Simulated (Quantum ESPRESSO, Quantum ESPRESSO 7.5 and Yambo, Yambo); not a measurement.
**How the form of the self-energy moves the gap of TlBr (Pm-3m)**

Wanted: the gap of TlBr (Pm-3m) under several approximations, with cost.

Program: Quantum ESPRESSO 7.5 and Yambo 5.3.0. Level of theory: PBE and many-body steps on it, plane waves. Results are calculated unless marked as measured.

## (1) Set-up

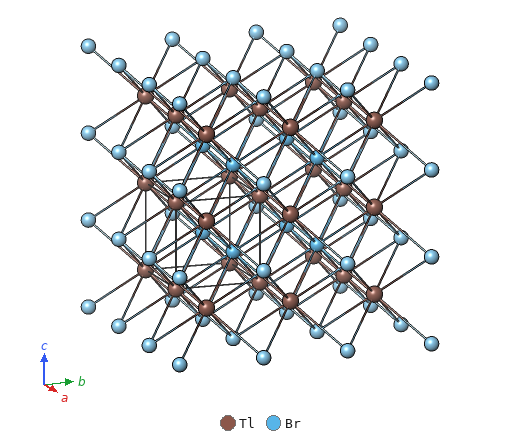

The starting structure, seen slightly off an axis (thallium brown, bromine blue). 2×2×2 cells are drawn. Some periodic images of atoms are drawn too.

As a file:

```cif
data_structure
_symmetry_space_group_name_H-M 'Pm-3m'
_symmetry_Int_Tables_number 221
_cell_length_a 3.9800
_cell_length_b 3.9800
_cell_length_c 3.9800
_cell_angle_alpha 90.000
_cell_angle_beta 90.000
_cell_angle_gamma 90.000
_cell_volume 63.04
loop_
_atom_site_label
_atom_site_type_symbol
_atom_site_symmetry_multiplicity
_atom_site_Wyckoff_symbol
_atom_site_fract_x
_atom_site_fract_y
_atom_site_fract_z
_atom_site_occupancy
Tl1 Tl 1 a 0.00000 0.00000 0.00000 1
Br1 Br 1 b 0.50000 0.50000 0.50000 1
```

The cell and positions come from the Crystallography Open Database and are kept as given unless a step says otherwise. Spin-orbit coupling is left out unless a step names it.

## (2) Empty states on the mesh, 4×4×4 mesh, 414 bands

This step: Quantum ESPRESSO 7.5; DFT, PBE, plane waves, norm-conserving pseudopotentials.

The sums over transitions need many empty states on a uniform mesh; this step solves for them.

Input file pw.in:

```
&control
  calculation = 'nscf'
  prefix = 'x'
  outdir = 'o'
  pseudo_dir = 'pseudo'
/
&system
  ibrav = 0
  nat = 2
  ntyp = 2
  ecutwfc = 54.0
  nbnd = 414
  force_symmorphic = .true.
/
&electrons
  conv_thr = 1e-9
  electron_maxstep = 80
  diago_full_acc = .true.
  diago_thr_init = 5e-6
/
ATOMIC_SPECIES
  Tl 204.38 Tl.upf
  Br 79.904 Br.upf
CELL_PARAMETERS angstrom
  3.9800000000 0.0000000000 0.0000000000
  0.0000000000 3.9800000000 0.0000000000
  0.0000000000 0.0000000000 3.9800000000
ATOMIC_POSITIONS crystal
  Tl 0.0000000000 0.0000000000 0.0000000000
  Br 0.5000000000 0.5000000000 0.5000000000
K_POINTS automatic
  4 4 4 0 0 0
```

On the command line:

```console
> OMP_NUM_THREADS=1 mpirun -n 4 pw.x -nk 4 -in pw.in > pw.out
```

The log of the run:

```text
Program PWSCF v.7.5 starts

     This program is part of the open-source Quantum ESPRESSO suite
     for quantum simulation of materials; please cite
         "P. Giannozzi et al., J. Phys.:Condens. Matter 21 395502 (2009);
         "P. Giannozzi et al., J. Phys.:Condens. Matter 29 465901 (2017);
         "P. Giannozzi et al., J. Chem. Phys. 152 154105 (2020);
     in publications or presentations arising from this work. More details at

     Atomic positions and unit cell read from directory:
     o/x.save/

     Message from routine setup:
[...]
57.7697  57.7697  58.2772  59.5565  64.6283  64.8592  65.0582  65.0582
     [... 40 further rows ...]
   190.3901 190.4604 190.9788 192.2717 192.6974 192.6974 193.1131 193.7604
   193.8112 193.8112 196.9290 196.9974 196.9974 197.3478

          k = 0.0000 0.2500 0.2500 (  2848 PWs)   bands (ev):

     [... further k-points ...]

     highest occupied, lowest unoccupied level (ev):     5.3267    7.1899

     XML data file, pseudopotentials, collected wavefunctions

=------------------------------------------------------------------------------=
   JOB DONE.
=------------------------------------------------------------------------------=
```

Run time: 94 s. Hardware: 4 MPI ranks of Arm Neoverse N1, shared host; peak memory 0.67 GiB; 6.2 min of CPU time.

This step gave:

- gap: 1.863 eV
- k of the valence top: 0, 0, -0.5
- k of the conduction bottom: 0, 0, -0.5
- least direct gap: 1.863 eV
- k points computed: 10
- lowest point of the top converged band, above the valence top: 187.2115 eV

On this mesh the gap is 1.863 eV.

The density comes from a self-consistent run that is not shown.

## (3) Conversion and set-up

This step: Yambo 5.3.0; conversion and set-up on PBE, plane waves, norm-conserving pseudopotentials.

The states are converted to the many-body program's format and the q mesh is built.

On the command line:

```console
> (cd o/x.save; p2y > p2y.log; mv SAVE ../..); yambo > setup.log
```

The log of the run:

```text
 Yambo, version 5.3.0

 [02] CORE Variables Setup
 =========================

  [02.01] Unit cells
  ==================

  Cell kind             :  CUB
  Atoms in the cell     :  Tl  Br
  number of Tl atoms    :  1
  number of Br atoms    :  1

  List of atomic masses
  Mass of Tl    :  204.3800
  Mass of Br    :  79.90400

  List of atomic coordinates    : [cc]
  Tl1       :  0.000000  0.000000  0.000000  order 1
  Br1       :  3.760555  3.760555  3.760555  order 2

  Alat factors          :  7.521110  7.521110  7.521110 [a.u.]
  Direct lattice volume :  425.4473 [a.u.]
[...]
IBZ Q-points                                      :  10
 BZ  Q-points                                      :   64

 K/Q-points units:
 rlu = crystal or reduced units; cc = cartesian coordinates; iku = interal k-units

 Q [ 1]         [rlu]:  0.000000  0.000000  0.000000
 Q [ 2]         [rlu]:  0.000000  0.000000  0.250000
 Q [ 3]         [rlu]:  0.000000  0.000000 -0.500000
[...]
Q [ 8]         [rlu]:  0.250000  0.250000 -0.500000
 Q [ 9]         [rlu]:  0.250000 -0.500000 -0.500000
 Q [10]         [rlu]: -0.500000 -0.500000 -0.500000

  [03.01] X indexes
  =================

   [03.01.01] Sigma indexes
   ========================

 [06] Game Over & Game summary
```

## (4) G0W0, Godby-Needs plasmon pole

Now the one-shot GW correction: screening in the RPA, then the self-energy of the levels asked for.

This step: G0W0 on PBE, plane waves, norm-conserving pseudopotentials.

Input file gw2.in:

```
HF_and_locXC
gw0
dyson
ppa
em1d
rim_cut
RandQpts= 1000000
RandGvec= 1 RL
EXXRLvcs= 54 Ry
VXCRLvcs= 216 Ry
Chimod= "HARTREE"
% BndsRnXp
 1 | 175 |
%
NGsBlkXp= 10.5 Ry
% LongDrXp
 1 | 1 | 1 |
%
% GbndRnge
 1 | 175 |
%
DysSolver= "n"
ExtendOut
PPAPntXp= 27.21138 eV
% QPkrange
 3 | 3 | 9 | 12 |
 1 | 1 | 9 | 12 |
%
```

On the command line:

```console
> OMP_NUM_THREADS=1 mpirun -n 4 yambo -F gw2.in -J gw2 -C gw2 > gw2.log
```

The log of the run:

```text
 Yambo, version 5.3.0

 [02] CORE Variables Setup
 =========================

  [... cell, symmetries and grids as in the set-up ...]

  [02.05] Energies & Occupations
  ==============================

  [X] === General ===
  [X] Electronic Temperature                        :  0.000000  0.000000 [eV K]
  [X] Bosonic    Temperature                        :  0.000000  0.000000 [eV K]
  [X] Finite Temperature mode                       : no
  [X] El. density                                   :  0.31723E+24 [cm-3]
  [X] Fermi Level                                   :  5.326677 [eV]

  [X] === Gaps and Widths ===
  [X] Conduction Band Min                           :  1.863174 [eV]
  [X] Valence Band Max                              :  0.000000 [eV]
  [X] Filled Bands                                  :  10
  [X] Empty Bands                                   :    11   414
  [X] Direct Gap                                    :  1.863174 [eV]
  [X] Direct Gap localized at k                     :  3
  [X] Indirect Gap                                  :  1.863174 [eV]
  [X] Indirect Gap between kpts                     :  3  3
  [X] Last valence band width                       :  1.915183 [eV]
  [X] 1st conduction band width                     :  5.157283 [eV]

 [03] Transferred momenta grid and indexing
 ==========================================

 IBZ Q-points                                      :  10
 BZ  Q-points                                      :   64

 K/Q-points units:
 rlu = crystal or reduced units; cc = cartesian coordinates; iku = interal k-units

 Q [ 1]         [rlu]:  0.000000  0.000000  0.000000
 Q [ 2]         [rlu]:  0.000000  0.000000  0.250000
 Q [ 3]         [rlu]:  0.000000  0.000000 -0.500000
 Q [ 4]         [rlu]:  0.000000  0.250000  0.250000
 Q [ 5]         [rlu]:  0.000000  0.250000 -0.500000
 Q [ 6]         [rlu]:  0.000000 -0.500000 -0.500000
 Q [ 7]         [rlu]:  0.250000  0.250000  0.250000
 Q [ 8]         [rlu]:  0.250000  0.250000 -0.500000
 Q [ 9]         [rlu]:  0.250000 -0.500000 -0.500000
 Q [10]         [rlu]: -0.500000 -0.500000 -0.500000

 [04] Coloumb potential Random Integration (RIM)
 ===============================================

  [04.01] RIM initialization
  ==========================

  * Diagonal components only detected *

  8 x (sBL volume)        :  0.072879 [a.u.]
  sBZ random points       :  1000000
  Points outside the sBZ  :   7992674
  RL volume               :  0.583034 [a.u.]
  Integrated volume       :  0.583568 [a.u.]

  [04.02] RIM integrals
  =====================

  Gamma point sphere radius             :  0.075768 [a.u.]
  Points outside the sphere             :   799758
  [Int_sBZ(q=0) 1/q^2]*(Vol_sBZ)^(-1/3) =:  7.677921
                                 should be <:  7.795600

  Summary of Coulomb integrals for non-metallic bands |Q|[au] RIM/Bare

  Q [1] 0.100000E-4 0.984904 * Q [2] 0.208852 1.050352
  Q [4] 0.295361 1.048056 * Q [7] 0.361742 1.034451
  Q [3] 0.417703 1.019613 * Q [5] 0.467007 1.017752
  Q [8] 0.511580 1.015471 * Q [6] 0.590722 1.012155
  Q [9] 0.626555 1.010963 * Q [10] 0.723483 1.008585

 [WARNING] [Xp] User bands 1-175 break level degeneracy

 [05] Dipoles
 ============

  [05.01] Setup: observables and procedures
  =========================================

 [06] Dynamic Dielectric Matrix (PPA)
 ====================================

 [WR./gw2//ndb.pp]---------------------------------------------------------------
  Brillouin Zone Q/K grids (IBZ/BZ)                :   10   64   10   64
  RL vectors                                       :   3695 [WF]
  Coulomb cutoff potential                         : none
  Electronic Temperature                           :  0.000000 [K]
  Bosonic    Temperature                           :  0.000000 [K]
  PPA    diel. fun.  energies                      : Perdew, Burke & Ernzerhof(X)+Perdew, Burke & Ernzerhof(C)
  wavefunctions                                    : Perdew, Burke & Ernzerhof(X)+Perdew, Burke & Ernzerhof(C)
  Global Gauge                                     : length
  X matrix size                                    :  257
  X band range                                     :    1  175
  X e/h energy range                               : -1.000000 -1.000000 [eV]
  X Time ordering                                  : R
  X Hxc Kernel                                     : HARTREE
  X Drude frequency                                :  0.000000  0.000000
  X poles                                          :  100.0000 [o/o]
  RL vectors in the sum                            :   3695
  [r,Vnl] included                                 : yes
  Field direction                                  :  0.577350E-5  0.577350E-5  0.577350E-5
  BZ energy Double Grid                            : no
  BZ energy DbGd points                            : 0
  BZ Q point size factor                           : -1.000000
  X Optical Averaged directions                    : none

 [07] Local Exchange-Correlation + Non-Local Fock
 ================================================

 [VXC] Plane waves :  22887
 [EXS] Plane waves :  2945

 QP @ state[ 1 ] K range:  1  1
 QP @ state[ 1 ] b range:   9  12
 QP @ state[ 2 ] K range:  3  3
 QP @ state[ 2 ] b range:   9  12

 [xc] Functional : Perdew, Burke & Ernzerhof(X)+Perdew, Burke & Ernzerhof(C)
 [xc] LIBXC used to calculate xc functional
  PP Number of Atomic Species                      :  2
  NLCC RL compoments                               :  22887
  PP Number of Atomic Species                      :  2
  NLCC RL compoments                               :  22887

 [xc] E_xc :  -9.261713 [Ha]
      E_xc :  -18.52343 [Ry]

  Local XC kind (lXC) : Perdew, Burke & Ernzerhof(X)+Perdew, Burke & Ernzerhof(C)
  Non-Local XC kind (nlXC) : Hartree-Fock

  Corrections @ K [1] :  [eV]
 <9|nlXC|9> = -16.00625 -0.48839E-17 <9|lXC|9> = -12.37928 -0.94408E-16
 <10|nlXC|10> = -16.00609  0.71274E-17 <10|lXC|10> = -12.37928  0.000000
 <11|nlXC|11> = -3.671620  0.82725E-18 <11|lXC|11> = -8.095843  0.23602E-16
 <12|nlXC|12> = -3.671620 -0.11257E-17 <12|lXC|12> = -8.095843  0.000000

  Corrections @ K [3] :  [eV]
 <9|nlXC|9> = -16.40698  0.12238E-16 <9|lXC|9> = -13.03932 -0.94408E-16
 <10|nlXC|10> = -15.67724 -0.10554E-16 <10|lXC|10> = -13.33742 -0.70806E-16
 <11|nlXC|11> = -5.861736 -0.79236E-19 <11|lXC|11> = -8.630644  0.47204E-16
 <12|nlXC|12> = -5.882919 -0.86902E-18 <12|lXC|12> = -9.444452 -0.28323E-15

 [08] Dyson equation: Newton solver
 ==================================

  [08.01] G0W0 (W PPA)
  ====================

  [  GW  ] Bands range     :    1  175
  [GW/PPA] G damping       :  0.100000 [eV]

  QP @ state[ 1 ] K range:  1  1
  QP @ state[ 1 ] b range:   9  12
  QP @ state[ 2 ] K range:  3  3
  QP @ state[ 2 ] b range:   9  12

   Sc/G bands                                       :    1  175
   Sc/G damping                                     :  0.100000 ev
   Sc bands terminator                              : no
   Sx RL components                                 :  2945

   QP @ state[ 1 ] K range                          :  1  1
   QP @ state[ 1 ] b range                          :   9  12
   QP @ state[ 2 ] K range                          :  3  3
   QP @ state[ 2 ] b range                          :   9  12
   GF energies kind                                 : Perdew, Burke & Ernzerhof(X)+Perdew, Burke & Ernzerhof(C)
   GF WF`s kind                                     : Perdew, Burke & Ernzerhof(X)+Perdew, Burke & Ernzerhof(C)
   Xs energies kind                                 : Perdew, Burke & Ernzerhof(X)+Perdew, Burke & Ernzerhof(C)
   Xs WF`s kind                                     : Perdew, Burke & Ernzerhof(X)+Perdew, Burke & Ernzerhof(C)

 [11] Game Over & Game summary
```

This step gave:

| Item | Value |
| --- | --- |
| G0W0 gap on the points computed | 2.844 eV |
| starting gap on the mesh | 1.863 eV |
| k of the valence top | 0, 0, -0.5 |
| k of the conduction bottom | 0, 0, -0.5 |
| least direct G0W0 gap on the computed points | 2.844 eV |
| Z at the valence top | 0.8059 |
| Z at the conduction bottom | 0.8314 |

The gap on the mesh goes from 1.86 eV to 2.84 eV, a correction of +0.98 eV.

(Continued in part 2 of 2.)

[Paths, hosts, dates, memory and timing lines, banners, echoed tables and standing remarks are left out of the program output.]

[Logs are printed without paths, hosts, clocks, repeated set-up lines and the standing remarks that a program may print on its own settings, such as how far it seeks lower states.]

[Runs of the session that timed out or met a known fault of the program may be left out.]

[Hosts, paths, dates, database ids (printed as entryN), source tags and the programs' standing remarks are cut or masked in the printed files.]
